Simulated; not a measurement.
# Phonons of GaAs

GaAs (space group F4̄3m, No. 216), a = 5.745 Å. The phonons were computed with PBE by density-functional perturbation theory on 4 × 4 × 4 wavevectors (a plane-wave cutoff of 420 eV and 12 × 12 × 12 k-points), at the computed lattice constants.

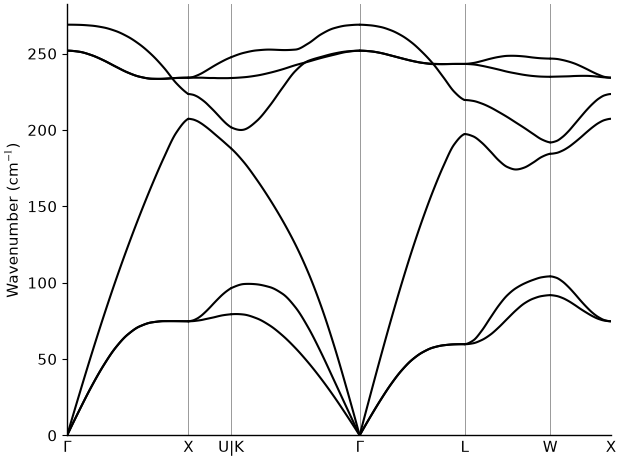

Six branches are drawn, three for each of the two atoms of the primitive cell. The slopes of the acoustic branches next to Γ give speeds of sound towards X of 2.8 km/s for the two transverse waves and 4.6 km/s for the longitudinal one. Along Γ–X, for example, the two lowest branches coincide: they are the transverse acoustic pair, which reaches 74.7 cm⁻¹ at X. The zero-point energy comes to 31.7 meV per atom.

| point | frequencies (cm⁻¹) |
| --- | --- |
| Γ | 0.0 (3×), 252 (2×), 269 |
| X | 74.7 (2×), 207, 224, 234 (2×) |
| U, K | 79.3, 96.4, 188, 202, 234, 248 |
| L | 59.7 (2×), 197, 220, 243 (2×) |
| W | 91.8, 104, 184, 192, 235, 247 |

Run time: 6.5 min on 4 threads of Arm Neoverse V1, shared host (DFPT phonons, PBE, GaAs, 2 atoms, k-mesh 12×12×12, cutoff 420 eV, q-mesh 4×4×4).
